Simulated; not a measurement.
# Single-point calculation of CBS2 (charge −1)

System: CBS2, charge −1.
Method: RKS PBE0-D4/def2-TZVPPD.

The geometry is a minimum found at another level. The geometry comes from this level: PBE0-D4/def2-TZVPD.

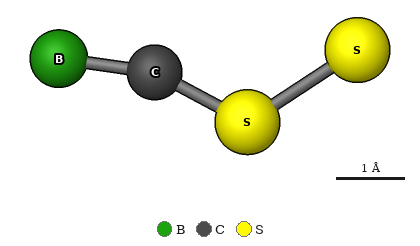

*The input geometry (ball-and-stick view, seen on its broad side).*

Input file
```yaml
crystal:
  periodic: [false, false, false]
  atoms:
    - {symbol: B, position_ang: [1.336091, -0.462067, 1.680062]}
    - {symbol: C, position_ang: [0.448552, -0.193595, 0.569269]}
    - {symbol: S, position_ang: [-0.542084, -0.450396, -0.618904]}
    - {symbol: S, position_ang: [-1.242559, 1.106048, -1.630427]}
basis:
  gaussian: {orbitals: "def2-TZVPPD.json"}
total_charge: -1
hamiltonian: {xc: pbe0, dispersion: d4}
output: {orbitals: {seedname: orbitals}}
```

Run on 2 threads of Arm Neoverse V2, 23 GiB of memory available, shared host.

Command:
```bash
dft run in.yaml --threads 2 --pin off --events-out ev --progress --plain --max-ram 4352MiB
```

What the program printed
```
Functional definition: PBE0
  name "PBE0"
  cite "Adamo & Barone, J. Chem. Phys. 110, 6158 (1999) doi:10.1063/1.478522"
  cite "Perdew, Burke & Ernzerhof, Phys. Rev. Lett. 77, 3865 (1996) doi:10.1103/PhysRevLett.77.3865"
  parent pbe
  parameter a = 0.25
  parameter kappa = 0.804
  parameter beta = 0.06672455060314922
  exchange = (1 - a)*pbe_x(kappa = kappa, mu = beta*pi^2/3) + a*exact_x
  correlation = pbe_c(beta = beta)
1051 factors; their error is unknown
mean field evaluation 1: about -23363.5975 eV, gradient 5.4e1 eV
mean field evaluation 2: about -23270.1719 eV, gradient 1.5e2 eV
mean field evaluation 4: about -23370.8860 eV, gradient 2.5e1 eV
mean field evaluation 8: about -23372.7652 eV, gradient 2.2e-1 eV
mean field evaluation 16: about -23372.8218 eV, gradient 2.8e-4 eV
mean field -23372.82179515 eV, -858.9353583041 hartree, gradient 4.4e-5 eV, S^2 0.000000; 0 other end points of the search recorded, 0 dependent functions left out
reference -23372.82183122 eV, -858.9353596298 hartree; 22, 22 occupied and 154, 154 virtual orbitals, 1051 factors
Total energy: -23372.94785138 eV, -858.9399907853 hartree
```

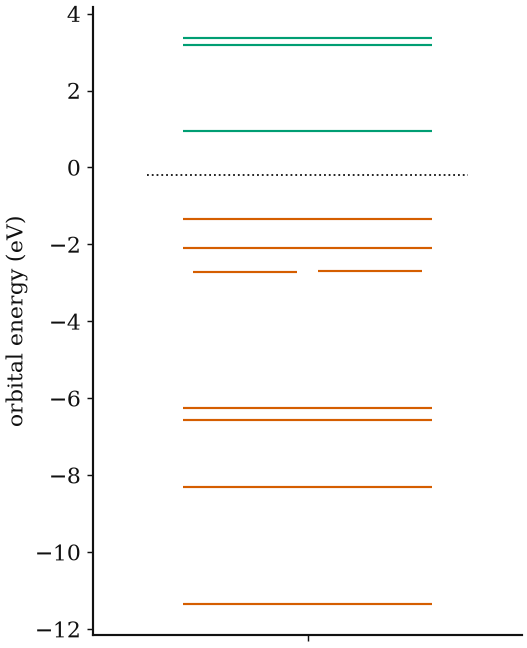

*Orbital energies near the frontier; the dotted line parts filled from empty levels, and levels within 0.02 eV of each other stand side by side.*

Highest filled −1.35 eV, lowest empty 0.95 eV, 2.30 eV apart.

Summary

- outcome: converged
- total energy: −23372.9479 eV
- mean-field energy: −23372.8218 eV
- dispersion energy: −0.1260 eV
- SCF solution under orbital rotations: stable
- HOMO: −1.35 eV
- LUMO: 0.95 eV
- wall time: 2.3 s (CPU time 4.4 s)
- peak memory: 0.38 GiB
